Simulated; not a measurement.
**CH$_{3}$F$_{4}$Si$_{16}$: geometry relaxation (part 1 of 4)**

CH$_{3}$F$_{4}$Si$_{16}$ (slab, 24 atoms in the cell), computed with DFT PBE+D3(BJ), scalar-relativistic, plane waves, PAW, spin-polarised.

The structure derives from an entry of the Crystallography Open Database. The input holds or restrains some coordinates. Forces given for the steps count only the free coordinates. It belongs to a series of runs on one base structure; here: 1 CH3 a cell, anchor, over a top Si site.

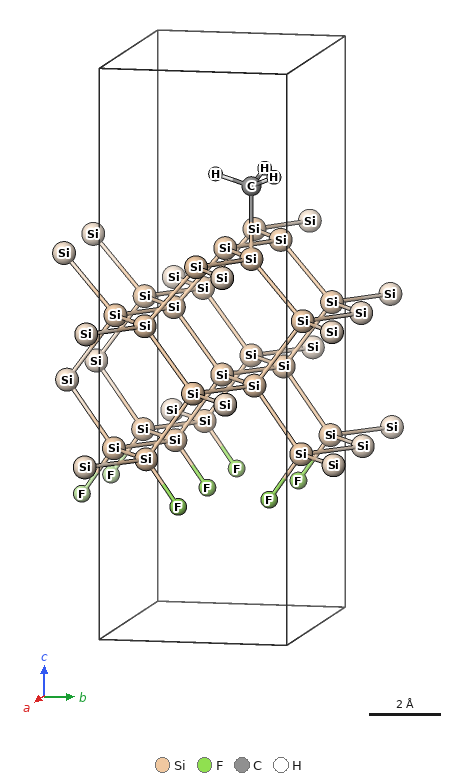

**Figure 1.** The input geometry (ball-and-stick view of the cell of the calculation, with the vacuum cut short, seen slightly off an axis; neighbours outside the cell are drawn fainter). An atom can appear more than once, as a periodic image.

**Input file**
```yaml
crystal:
  lattice:
    - [7.6671877214, 0.0, 0.0]
    - [0.0, 5.4215204304, 0.0]
    - [0.0, 0.0, 25.449591443]
  atoms:
    - { symbol: Si, position: [0.25, 0.0, 0.3664655566] }
    - { symbol: Si, position: [0.75, 0.0, 0.3664655566] }
    - { symbol: Si, position: [0.5, 0.25, 0.3664655566] }
    - { symbol: Si, position: [0.0, 0.25, 0.3664655566] }
    - { symbol: Si, position: [0.5, 0.5, 0.4417829517] }
    - { symbol: Si, position: [0.0, 0.5, 0.4417829517] }
    - { symbol: Si, position: [0.75, 0.75, 0.4417829517] }
    - { symbol: Si, position: [0.25, 0.75, 0.4417829517] }
    - { symbol: Si, position: [0.75, 0.0080808804, 0.5157394219] }
    - { symbol: Si, position: [0.25, 0.0080808804, 0.5157394219] }
    - { symbol: Si, position: [0.0, 0.2419191196, 0.5157394219] }
    - { symbol: Si, position: [0.5, 0.2419191196, 0.5157394219] }
    - { symbol: Si, position: [0.0, 0.5161623102, 0.5837403607] }
    - { symbol: Si, position: [0.5, 0.5161623102, 0.5837403607] }
    - { symbol: Si, position: [0.25, 0.7338376898, 0.5837403607] }
    - { symbol: Si, position: [0.75, 0.7338376898, 0.5837403607] }
    - { symbol: F, position: [0.25, 0.8290122389, 0.3143120838] }
    - { symbol: F, position: [0.75, 0.8290122389, 0.3143120838] }
    - { symbol: F, position: [0.5, 0.4209877611, 0.3143120838] }
    - { symbol: F, position: [0.0, 0.4209877611, 0.3143120838] }
    - { symbol: C, position: [0.75, 0.7338376898, 0.6654705529], spin: 1.0 }
    - { symbol: H, position: [0.8342627043, 0.88044104, 0.680119195] }
    - { symbol: H, position: [0.6180927972, 0.7637363296, 0.680119195] }
    - { symbol: H, position: [0.7976444985, 0.5573356996, 0.680119195] }
basis:
  ecutwfc: 420
kpoints:
  mp_grid: { grid: [2, 3, 1] }
hamiltonian:
  xc: pbe
  dispersion: d3bj
scf:
  occupations: { method: gaussian, width: 0.05 }
output:
  forces: true
  eigenvalues: true
  populations: true
  write_density: true
  write_potential: true
  elf: true
  volumetric_format: npy
magnetization:
  spin_polarized: true
relax:
  adjacent_minimum: "off"
  f_tol: 0.04
  max_steps: 100
  constraints: [{ sites: [0, 1, 2, 3, 4, 5, 6, 7] }]
efield:
  axis: 3
  dipole_correction: true
  ramp_width: 0.04
```

Launch command:
```bash
dft run input.yaml --threads 4 --pin off --max-ram 10240MiB --backend cpu --events-out ev --progress --plain --runs-dir out
```

**Output**
```
Engine: dft, aarch64-unknown-linux-gnu
Pseudopotentials: kind: paw
Pseudopotential: Si, paw, valence charge 4, recommended cutoff 420 eV (normal), Si.paw
Pseudopotential: F, paw, valence charge 7, recommended cutoff 420 eV (normal), F.paw
Pseudopotential: C, paw, valence charge 4, recommended cutoff 420 eV (normal), C.paw
Pseudopotential: H, paw, valence charge 1, recommended cutoff 420 eV (normal), H.paw
Functional definition: PBE
  parameter kappa = 0.804
  parameter beta = 0.06672455060314922
  exchange = pbe_x(kappa = kappa, mu = beta*pi^2/3)
  correlation = pbe_c(beta = beta)
Crystal: 24 atoms, lattice volume = 1057.884 Å³
Basis set: ecut = 420 eV, 20635 PW (Γ), exchange–correlation on 108×80×360 points (8 copies of the dense FFT grid, shifted against one another)
Bands: 74, of which v1, the nominal top of the filled ones, is band 50 counted from 1 (49 counted from 0)
Symmetry: 1 space group operations
k-points: 4 of 6 (time reversal used)
Non-local potential: Si, projectors of the file, l = 0: 2, l = 1: 2, l = 2: 2
Non-local potential: F, projectors of the file, l = 0: 2, l = 1: 2, l = 2: 1
Non-local potential: C, projectors of the file, l = 0: 2, l = 1: 2, l = 2: 1
Non-local potential: H, projectors of the file, l = 0: 2, l = 1: 1
PAW form: soft (Blöchl's): semilocal exchange-correlation on the pseudo side does not see the compensation charge
PAW one-centre angular grid: Si, 110 points (default); XC on 64 Gauss nodes
PAW one-centre angular grid: F, 110 points (default); XC on 64 Gauss nodes
PAW one-centre angular grid: C, 110 points (default); XC on 64 Gauss nodes
PAW one-centre angular grid: H, 110 points (default); XC on 64 Gauss nodes
Initial density: superposition of atomic densities (neutral atoms: chi_scale 0, normalization atom)
Starting moments: Σ|m| = 1 μB on 1 of 24 sites
Initial wavefunctions: pseudopotential atomic-orbital guess
Functional: x = pbe(κ = 0.804, μ = 0.2195149727645171), c = pbe(β = 0.06672455060314922)
SCF iter   1: F=—  HF=-13714.566415 eV  |F-HF|=—  |Δ(HF+E_count)|=         —  Δρ=2.56e-2 (↑2.14e-2 ↓2.56e-2)  dr2=2.41e1  dr2_m=2.40e-1  M=0.050 μB ∫|m|=0.276 μB  β_m=0.30  ethr=3.10e-3  p=-0.000 e·Å  D=-1.05e-7 V/Å  ΔV_dip=0.00 eV  dr2_dipole=2.09e-1  V_vac-E_F(+/−)=6.37/6.37 eV  ⟨swp⟩=8.6  Hψ=3451  notcnv=0  defer=52
efield: sawtooth ramp at fractional position 0.9772 (placed from the atoms, in the widest stretch of the axis that holds none; the zero of the levels goes with the place), width 0.0400; the density the first Hamiltonian is built on has a dipole p = -0.000 e·Å; the dipole correction subtracts the counter field D = -1.05e-7 V/Å, which shifts the + side's vacuum level by +0.00 eV against the − side's; the planar-averaged density in the ramp window peaks in size at 5.2e-7 e/Å³
preconditioner: auto → LDOS  [metal: Δε(μ)=0.009 eV  Ē_g=9.472 eV  σ=0.050 eV  W_gap=0.10  n_scr=112 (ndim 8)  ℏωp=10.8 eV  f_vac=0.556  D(μ)=9.10/eV (n_scr^D=30)]
spin=Collinear: LDOS preconditioning applied to the charge; magnetization (m = ρ↑ − ρ↓) channel mixes plain (no charge-response kernel on spin).
SCF iter   2: F=—  HF=-13709.569832 eV  |F-HF|=—  |Δ(HF+E_count)|=    5.00e0  Δρ=1.40e-2 (↑1.16e-2 ↓1.40e-2)  dr2=6.83e0  dr2_m=1.24e-1  M=0.088 μB ∫|m|=0.263 μB  β_m=0.30  ethr=3.10e-3  p=0.166 e·Å  D=2.84e-2 V/Å  ΔV_dip=-0.72 eV  dr2_dipole=1.08e-1  V_vac-E_F(+/−)=5.66/6.38 eV  ⟨swp⟩=3.0  Hψ=1172  notcnv=0  defer=146  κ⁻¹=1.0e0(r=1)
SCF iter   3: F=—  HF=-13708.138448 eV  |F-HF|=—  |Δ(HF+E_count)|=    1.43e0  Δρ=6.88e-3 (↑6.65e-3 ↓6.88e-3)  dr2=1.69e0  dr2_m=6.69e-2  M=0.173 μB ∫|m|=0.314 μB  β_m=0.30  ethr=3.10e-3  p=0.292 e·Å  D=5.00e-2 V/Å  ΔV_dip=-1.27 eV  dr2_dipole=7.00e-2  V_vac-E_F(+/−)=4.98/6.25 eV  ⟨swp⟩=2.2  Hψ=1103  notcnv=0  defer=147  κ⁻¹=3.9e-2(r=2)
SCF iter   4: F=—  HF=-13707.910189 eV  |F-HF|=—  |Δ(HF+E_count)|=   2.28e-1  Δρ=3.02e-3 (↑3.02e-3 ↓2.71e-3)  dr2=5.26e-1  dr2_m=3.71e-2  M=0.262 μB ∫|m|=0.385 μB  β_m=0.30  ethr=1.71e-3  p=0.339 e·Å  D=5.80e-2 V/Å  ΔV_dip=-1.48 eV  dr2_dipole=8.05e-2  V_vac-E_F(+/−)=4.60/6.08 eV  ⟨swp⟩=2.2  Hψ=748  notcnv=0  defer=148  κ⁻¹=2.8e-3(r=3)
SCF iter   5: F=—  HF=-13707.908593 eV  |F-HF|=—  |Δ(HF+E_count)|=   1.60e-3  Δρ=2.06e-3 (↑2.01e-3 ↓2.06e-3)  dr2=2.88e-1  dr2_m=2.28e-2  M=0.376 μB ∫|m|=0.492 μB  β_m=0.30  ethr=5.31e-4  p=0.385 e·Å  D=6.59e-2 V/Å  ΔV_dip=-1.68 eV  dr2_dipole=4.23e-2  V_vac-E_F(+/−)=4.46/6.13 eV  ⟨swp⟩=2.4  Hψ=886  notcnv=0  defer=150  κ⁻¹=8.7e-4(r=4)
SCF iter   6: F=—  HF=-13707.913343 eV  |F-HF|=—  |Δ(HF+E_count)|=   4.75e-3  Δρ=2.05e-3 (↑1.24e-3 ↓2.05e-3)  dr2=1.49e-1  dr2_m=1.61e-2  M=0.502 μB ∫|m|=0.629 μB  β_m=0.30  ethr=2.91e-4  p=0.384 e·Å  D=6.57e-2 V/Å  ΔV_dip=-1.67 eV  dr2_dipole=3.40e-2  V_vac-E_F(+/−)=4.45/6.12 eV  ⟨swp⟩=2.4  Hψ=729  notcnv=0  defer=150  κ⁻¹=8.6e-4(r=5)
SCF iter   7: F=—  HF=-13707.906280 eV  |F-HF|=—  |Δ(HF+E_count)|=   7.06e-3  Δρ=1.63e-3 (↑9.39e-4 ↓1.63e-3)  dr2=3.79e-2  dr2_m=1.32e-2  M=0.618 μB ∫|m|=0.770 μB  β_m=0.56  ethr=1.50e-4  p=0.416 e·Å  D=7.12e-2 V/Å  ΔV_dip=-1.81 eV  dr2_dipole=7.46e-3  V_vac-E_F(+/−)=4.37/6.19 eV  ⟨swp⟩=2.4  Hψ=702  notcnv=0  defer=149
Mixer restart at iter 7: flushing history
spin-set hold released at iteration 7 (site moments contracting): the magnetisation degrees of freedom join the quasi-Newton model from the next iteration; the mixer history was flushed
SCF iter   8: F=—  HF=-13707.932631 eV  |F-HF|=—  |Δ(HF+E_count)|=   2.64e-2  Δρ=1.21e-3 (↑6.65e-4 ↓1.21e-3)  dr2=2.57e-2  dr2_m=7.17e-3  M=0.667 μB ∫|m|=0.911 μB  β_m=0.65  ethr=3.83e-5  p=0.425 e·Å  D=7.27e-2 V/Å  ΔV_dip=-1.85 eV  dr2_dipole=5.13e-3  V_vac-E_F(+/−)=4.40/6.25 eV  ⟨swp⟩=2.0  Hψ=782  notcnv=0  defer=149
density mixer auto → msr1: a metal under ldos (density of states about μ 0.44 of a free-electron gas's, 112 screened modes)
SCF iter   9: F=—  HF=-13707.987917 eV  |F-HF|=—  |Δ(HF+E_count)|=   5.53e-2  Δρ=9.37e-4 (↑7.39e-4 ↓9.37e-4)  dr2=1.04e-2  dr2_m=5.99e-3  M=0.980 μB ∫|m|=1.521 μB  β_m=0.82  ethr=2.60e-5  p=0.435 e·Å  D=7.45e-2 V/Å  ΔV_dip=-1.90 eV  dr2_dipole=1.66e-3  V_vac-E_F(+/−)=4.43/6.33 eV  ⟨swp⟩=3.0  Hψ=914  notcnv=0  defer=149
SCF iter  10: F=—  HF=-13708.020870 eV  |F-HF|=—  |Δ(HF+E_count)|=   3.30e-2  Δρ=5.45e-4 (↑4.89e-4 ↓5.45e-4)  dr2=4.82e-3  dr2_m=1.99e-3  M=1.000 μB ∫|m|=1.796 μB  β_m=0.91  ethr=1.05e-5  p=0.447 e·Å  D=7.65e-2 V/Å  ΔV_dip=-1.95 eV  dr2_dipole=2.55e-4  V_vac-E_F(+/−)=4.42/6.36 eV  ⟨swp⟩=3.0  Hψ=1093  notcnv=0  defer=149
SCF iter  11: F=—  HF=-13708.026446 eV  |F-HF|=—  |Δ(HF+E_count)|=   5.58e-3  Δρ=5.38e-4 (↑4.85e-4 ↓5.38e-4)  dr2=5.15e-3  dr2_m=1.68e-3  M=1.000 μB ∫|m|=2.103 μB  β_m=0.77  ethr=4.86e-6  p=0.447 e·Å  D=7.65e-2 V/Å  ΔV_dip=-1.95 eV  dr2_dipole=4.76e-4  V_vac-E_F(+/−)=4.36/6.31 eV  ⟨swp⟩=3.4  Hψ=1267  notcnv=0  defer=149
SCF iter  12: F=—  HF=-13708.031378 eV  |F-HF|=—  |Δ(HF+E_count)|=   4.93e-3  Δρ=2.05e-4 (↑1.94e-4 ↓2.05e-4)  dr2=4.37e-4  dr2_m=2.87e-4  M=1.000 μB ∫|m|=2.038 μB  β_m=0.85  ethr=4.86e-6  p=0.456 e·Å  D=7.80e-2 V/Å  ΔV_dip=-1.98 eV  dr2_dipole=2.92e-5  V_vac-E_F(+/−)=4.36/6.35 eV  ⟨swp⟩=2.1  Hψ=1036  notcnv=0  defer=148
SCF iter  13: F=—  HF=-13708.032206 eV  |F-HF|=—  |Δ(HF+E_count)|=   8.28e-4  Δρ=9.97e-5 (↑9.97e-5 ↓9.62e-5)  dr2=2.10e-4  dr2_m=4.61e-5  M=1.000 μB ∫|m|=1.990 μB  β_m=0.73  ethr=4.41e-7  p=0.453 e·Å  D=7.74e-2 V/Å  ΔV_dip=-1.97 eV  dr2_dipole=3.69e-6  V_vac-E_F(+/−)=4.38/6.35 eV  ⟨swp⟩=3.1  Hψ=1097  notcnv=0  defer=148
SCF iter  14: F=—  HF=-13708.032362 eV  |F-HF|=—  |Δ(HF+E_count)|=   1.56e-4  Δρ=4.46e-5 (↑4.46e-5 ↓4.05e-5)  dr2=1.55e-5  dr2_m=1.40e-5  M=1.000 μB ∫|m|=2.005 μB  β_m=0.81  ethr=2.12e-7  p=0.453 e·Å  D=7.75e-2 V/Å  ΔV_dip=-1.97 eV  dr2_dipole=3.21e-9  V_vac-E_F(+/−)=4.38/6.35 eV  ⟨swp⟩=2.0  Hψ=932  notcnv=0  defer=148
SCF iter  15: F=—  HF=-13708.032443 eV  |F-HF|=—  |Δ(HF+E_count)|=   8.19e-5  Δρ=1.98e-5 (↑1.84e-5 ↓1.98e-5)  dr2=1.18e-5  dr2_m=1.00e-6  M=1.000 μB ∫|m|=2.020 μB  β_m=0.73  ethr=1.57e-8  p=0.453 e·Å  D=7.75e-2 V/Å  ΔV_dip=-1.97 eV  dr2_dipole=1.89e-10  V_vac-E_F(+/−)=4.37/6.35 eV  ⟨swp⟩=27.6  Hψ=8329  notcnv=0
SCF iter  16: F=—  HF=-13708.032443 eV  |F-HF|=—  |Δ(HF+E_count)|=   2.05e-7  Δρ=8.83e-6 (↑8.63e-6 ↓8.83e-6)  dr2=2.47e-6  dr2_m=4.82e-7  M=1.000 μB ∫|m|=2.024 μB  β_m=0.64  ethr=1.19e-8  p=0.454 e·Å  D=7.76e-2 V/Å  ΔV_dip=-1.97 eV  dr2_dipole=5.27e-8  V_vac-E_F(+/−)=4.37/6.35 eV  ⟨swp⟩=16.2  Hψ=5261  notcnv=0
SCF iter  17: F=-13708.032446 eV  HF=-13708.032445 eV  |F-HF|=2.00e-7  |Δ(HF+E_count)|=   2.13e-6  Δρ=2.48e-6 (↑2.48e-6 ↓2.26e-6)  dr2=4.29e-8  dr2_m=4.84e-8  M=1.000 μB ∫|m|=2.022 μB  ethr=2.49e-9  p=0.453 e·Å  D=7.76e-2 V/Å  ΔV_dip=-1.97 eV  dr2_dipole=8.38e-11  V_vac-E_F(+/−)=4.37/6.35 eV  ⟨swp⟩=14.4  Hψ=5003  notcnv=0
SCF 1 converged in 17 iterations: F = -13708.032446 eV  dr2 = 4.29e-8
  greatest PAW one-centre occupation: 0.933 electrons in one spin orbital (limit 2), on the F atom at site 19 (counted from 0), in its partial waves of l = 0
relax step   1: F+E_penalty+E_count = -13708.03244554 eV  Δ(F+E_penalty+E_count) = +0.000e0 eV  max|allowed force component| = 2.419e0 eV/Å  Δτ_max = 0.0000 Å  (17 SCF iters, dr2 threshold 4.00e-5 eV, accepted)
Initial density: handed on by an earlier stage of this run
Starting moments: Σ|m| = 1 μB on 1 of 24 sites; this step starts from the density that it was given
Initial wavefunctions: those handed on with the density
iter 1 solved again at ethr=3.91e-4 eV; its pass at ethr=3.10e-3 eV (dr2=3.87e-1 eV) is discarded
```

Run time: the PBE+D3(BJ) relaxation behind this (24 atoms in its input) took 4.6 min of wall time on 4 threads of Arm Neoverse V2, with a peak memory of 2.1 GiB. The host was shared, so the time is rough. The program was a development build.
